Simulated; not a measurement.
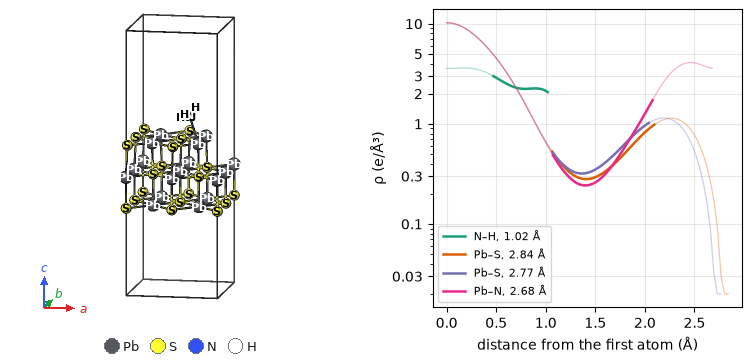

Figure. H$_{3}$Pb$_{12}$S$_{12}$N (slab). Valence pseudo-density along straight lines between neighbouring atoms. Thin, pale parts lie inside the atomic spheres. The structure is drawn too.

Theory: DFT PBE+D3(BJ), scalar-relativistic, plane waves, PAW.

In a PAW calculation such maps are meaningful between the atoms, not at the nuclei.

```xyz
28
Lattice="8.3923 0.0000 0.0000 0.0000 8.3923 0.0000 0.0000 0.0000 24.3275" Properties=species:S:1:pos:R:3 pbc="T T T"
Pb    2.0981    2.0981    8.0001
Pb    2.0981    6.2942    8.0001
Pb    6.2942    2.0981    8.0001
Pb    6.2942    6.2942    8.0001
S     4.1962    4.1962    8.0001
S     4.1962    0.0000    8.0001
S     0.0000    4.1962    8.0001
S     0.0000    0.0000    8.0001
Pb    4.1916    4.1852   10.8595
Pb    4.1916    0.0109   10.8595
Pb    8.3681    4.1894   10.8576
Pb    8.3681    0.0068   10.8576
S     6.2939    6.2942   10.8525
S     6.2919    2.0981   10.7654
S     2.0998    6.2942   10.8459
S     2.0983    2.0980   10.8498
Pb    6.1858    6.2942   13.7299
Pb    6.2358    2.0982   13.7866
Pb    2.0124    6.2944   13.7136
Pb    1.9841    2.0982   13.7187
S     0.1159    0.0144   13.8012
S     0.1157    4.1817   13.8012
S     4.3022    8.3669   13.8124
S     4.3022    4.2214   13.8124
N     5.4403    2.0977   16.3466
H     4.8432    1.2673   16.3478
H     6.0289    2.0973   17.1793
H     4.8434    2.9282   16.3483
```

Q: Compare the contacts.

A: N–H (1.02 Å): ρ is about 2.9 e/Å³ halfway.
Pb–S (2.84 Å): ρ at the midpoint is about 0.28 e/Å³.
Pb–S (2.77 Å): ρ is about 0.32 e/Å³ halfway.
Pb–N (2.68 Å): ρ at the midpoint is about 0.25 e/Å³.

Cost: the PBE+D3(BJ) single point behind this (28 atoms in its input) took 26 s of wall time on 4 threads of Arm Neoverse V1, with a peak memory of 5 GiB. Launch command: `dft run input.yaml --threads 4 --pin off --max-ram 12288MiB --backend cpu --events-out ev --progress --plain --runs-dir out`. The host was shared with other jobs. The program was a development build.
